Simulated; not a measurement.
# Migration path: V_Mg in MgH₂

A Mg vacancy in MgH₂ (P4₂/mnm), in a supercell of 72 atoms with charge −2. A path for a Mg atom between two relaxed sites was found by the nudged elastic band method with five images, the highest of which climbs to the saddle (PBEsol). Points are images; the line only guides the eye.

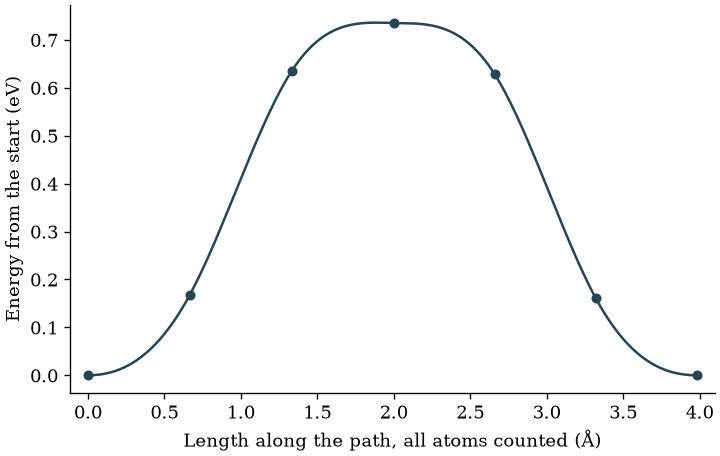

The barrier is 0.74 eV, the same both ways to within 0.01 eV. At the highest image the moving Mg atom is 1.74 Å from its nearest neighbour, an H atom, against 1.84 Å at the start. With an assumed attempt frequency of 10¹³ per second, that means about 390000 hops per second at 500 K. Charged cells stand in a uniform background.

Values given without a source come from calculations.

Run time: 6.2 min on 4 threads of Arm Neoverse V2, shared host (nudged elastic band, PBEsol, Mg23H48, 71 atoms, charge -2, k-mesh 1×1×1, cutoff 420 eV).
